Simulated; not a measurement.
# How the lattice of ZnAu takes up heat

ZnAu in the cubic space group Pm3̄m, a = 3.186 Å. The phonons behind the curve were computed with PBE from force constants that density-functional perturbation theory gave on 4 × 4 × 4 wavevectors (a plane-wave cutoff of 420 eV and 16 × 16 × 16 k-points), at the computed lattice constants.

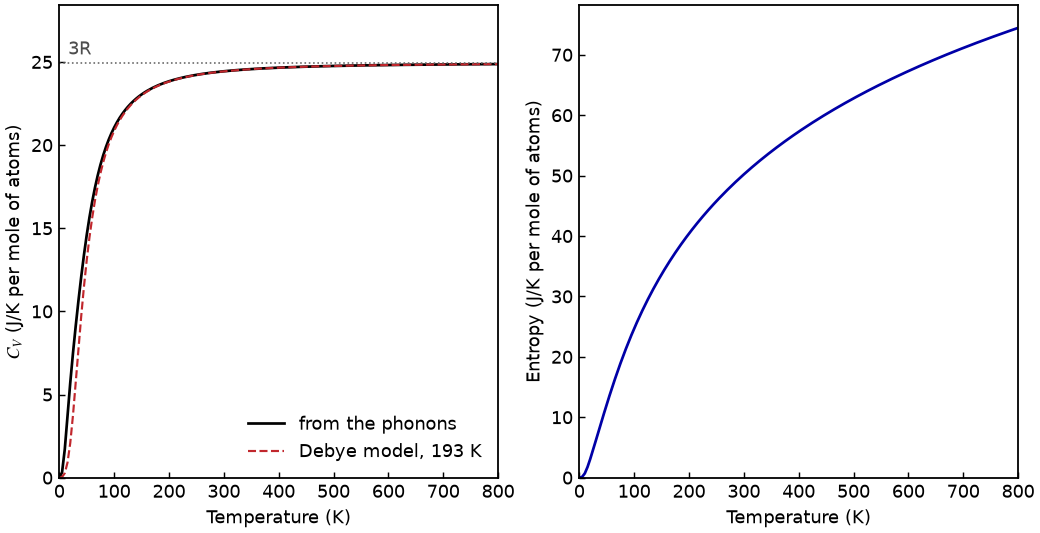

At 300 K the heat capacity is 24.4 J/K per mole of atoms, 98 % of the classical 3R = 24.9. It passes half of the classical value at 41 K. The highest phonon frequency is 161 cm⁻¹, which corresponds to 232 K: far below that temperature the stiffest modes are hardly excited. The dashed line is a Debye model with 193 K, taken from the second moment of the spectrum. It departs most near 25 K, where it is 3.7 J/K lower than the sum over the computed modes. The vibrational entropy at 300 K is 50.2 J/K per mole of atoms. The calculation is harmonic and at constant volume, so a measured heat capacity at constant pressure lies somewhat higher at high temperature.

Cost of the run (DFPT phonons, PBE, ZnAu, 2 atoms, k-mesh 16×16×16, cutoff 420 eV, q-mesh 4×4×4): 10 min of wall time on 4 threads of Arm Neoverse V1, shared host.
